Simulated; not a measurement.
# Monte Carlo simulation of the spins in GdCoC₂

GdCoC₂, orthorhombic, space group Amm2 (No. 38), with a = 3.643 Å, b = 4.484 Å and c = 6.004 Å. Classical Heisenberg spins (512 of them), simulated by Monte Carlo with exchange couplings computed with PBEsol with a Hubbard term (U − J = 6.0 eV on Gd, a chosen value on which the result depends).

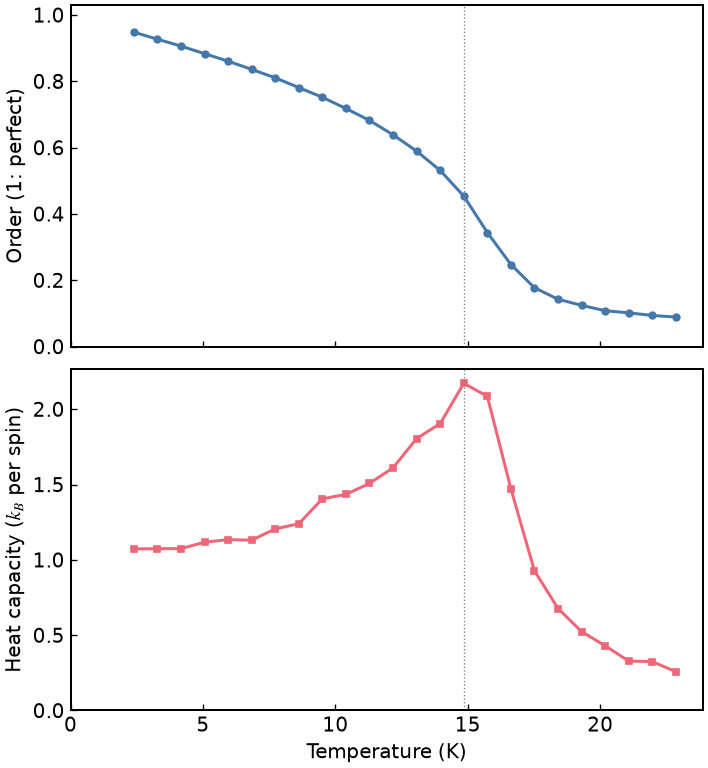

The heat capacity peaks near 14.9 K, where the ferromagnetic order breaks down. Mean-field theory with the same couplings puts the transition at 20.2 K, about 40 % higher, because it leaves out the fluctuations of neighbouring spins. Couplings and temperature belong to the order that was computed; the real material may order differently. Above the peak a little order remains because the simulated piece of crystal is finite, and the scatter of the points is statistical. Towards low temperature the heat capacity tends to one k_B per spin, not to zero: the spins are classical vectors.

The run says nothing on whether this crystal structure is the stable one.

Run time: 9.6 min on 4 threads of Arm Neoverse V2, shared host (SCF, exchange couplings and bands, from a saved state, PBEsol+U, spin-polarised, GdCoC2, 4 atoms, k-mesh 10×10×10, cutoff 420 eV). The earlier runs whose files it reads are not counted.
